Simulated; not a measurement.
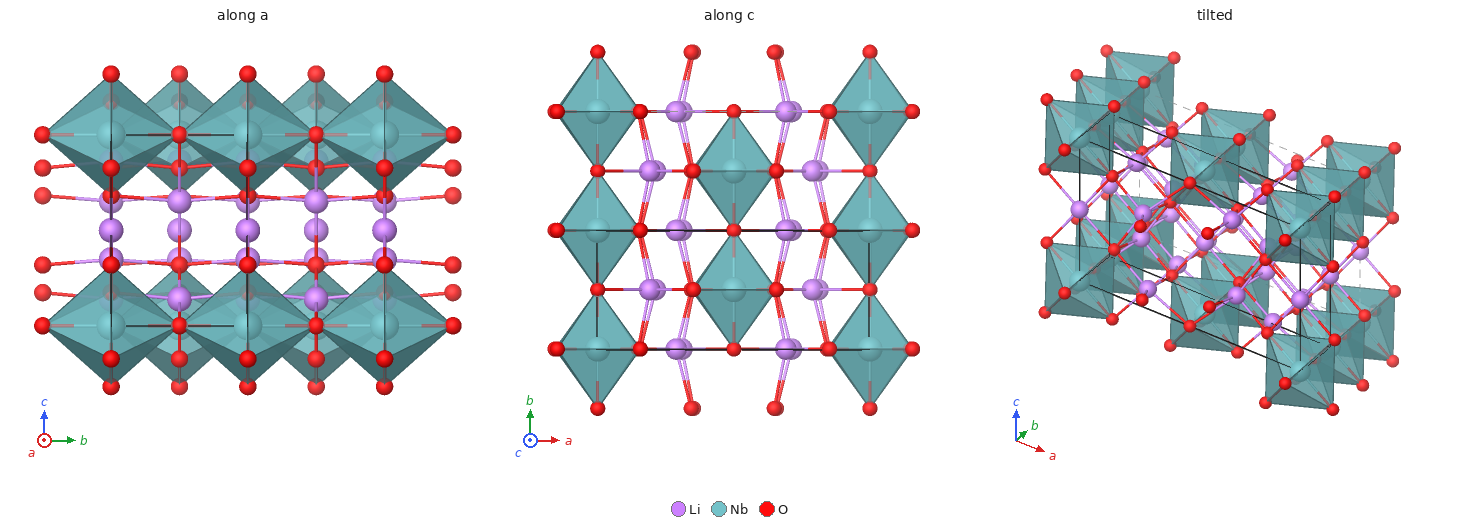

Polyhedral model, viewed along the a axis, along the c axis and slightly off an axis. Shown are 1×2×1 repeats of the conventional unit cell, one of them outlined in solid lines. A few atoms beyond the faces are included.

State composition, symmetry and coordination.

The formula is Li$_{5}$NbO$_{5}$. The structure has C2/m (No. 12) symmetry and a base-centred monoclinic lattice. Content of the cell: 10 Li, 2 Nb, 10 O (Z = 2). The polyhedra are NbO6 octahedra; they share corners. Each Nb atom is coordinated by six O in an octahedral arrangement. Li takes three kinds of site: 4i with five O; 4i with five O in a distorted square pyramidal arrangement; 2c with four O in a square planar arrangement. O takes three kinds of site: 4i with five Li and one Nb in a distorted octahedral arrangement; 4i with five Li and one Nb; 2b with four Li and two Nb in a distorted octahedral arrangement. With all bonds counted the structure is a three-dimensional framework. Leaving out the bonds to Li, what remains is NbO5 chains along [010].

The structure comes from a structure listed in the Materials Project. The cell was then strained or its atoms displaced on purpose. A calculation with the program used it as input.

Timing: the run behind this (11 atoms in its input, 2 SCF iterations) took 1.7 min of wall time on 2 threads of Intel Xeon at 2.5 GHz (Skylake/Cascade Lake), with a peak memory of 0.81 GiB. The command was `dft run input.yaml --threads 2 --pin off --max-ram 5120MiB --backend cpu --events-out ev --progress --plain --runs-dir out`. The host was shared, so the time is rough. The program was a development build.
